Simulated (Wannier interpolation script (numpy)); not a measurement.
# Anomalous Hall conductivity of VAu₄

VAu₄, tetragonal, space group I4/m (No. 87); a = 6.491 Å and c = 4.030 Å. The ferromagnetic state has a spin moment of 1.98 μB a primitive cell. The sum runs over 56 × 56 × 56 k-points of a Wannier model, built from a PBE run with spin–orbit coupling in Quantum ESPRESSO on 4 × 4 × 4 points, with Fermi occupations at 300 K. Moments lie along the c axis. The conductivity is counted along the magnetisation, which points against the majority spins.

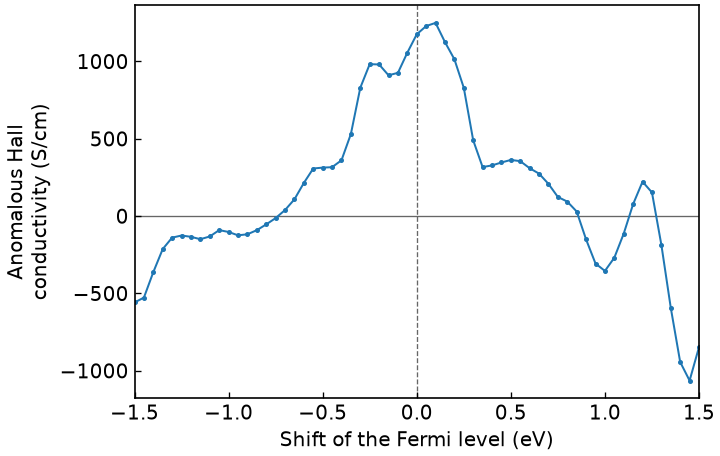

At the Fermi level the anomalous Hall conductivity is 1180 S/cm. Within 0.1 eV to either side it lies between 926 and 1250 S/cm. The unnamed code, with its own potentials, gives 1190 S/cm for the same cell. Small kinks in the curve can come from the finite mesh. Shifting the Fermi level leaves the bands as they are, which real doping does only roughly. What impurities add to the effect isn't part of this sum.

The value at the Fermi level (S/cm) on finer and finer k meshes:

| mesh | at 0 K | at 300 K |
| --- | --- | --- |
| 16 × 16 × 16 | 1208 | 1144 |
| 36 × 36 × 36 | 1165 | 1140 |
| 56 × 56 × 56 | 1197 | 1176 |

Values given without a source come from calculations.

Wall times in the study that this comes from, which may hold more runs than are used here (PBE, spin-orbit, VAu4, 5 atoms, cutoff 966 eV), on shared hosts:

| program | run | k-mesh | hardware | wall time |
| --- | --- | --- | --- | --- |
| Quantum ESPRESSO's pw.x | SCF | 6×6×6 | 8 MPI ranks of Arm Neoverse V2 | 12 min |
| Quantum ESPRESSO's pw.x | states at fixed density | 4×4×4 | 8 MPI ranks of Arm Neoverse V2 | 11 min |
| Wannier interpolation script | sums over meshes up to 56×56×56 | 4×4×4 | 8 threads of Arm Neoverse V2 | 4.5 min |

Each time is that of one step. Some steps read the files of earlier runs, which need not all be listed here.
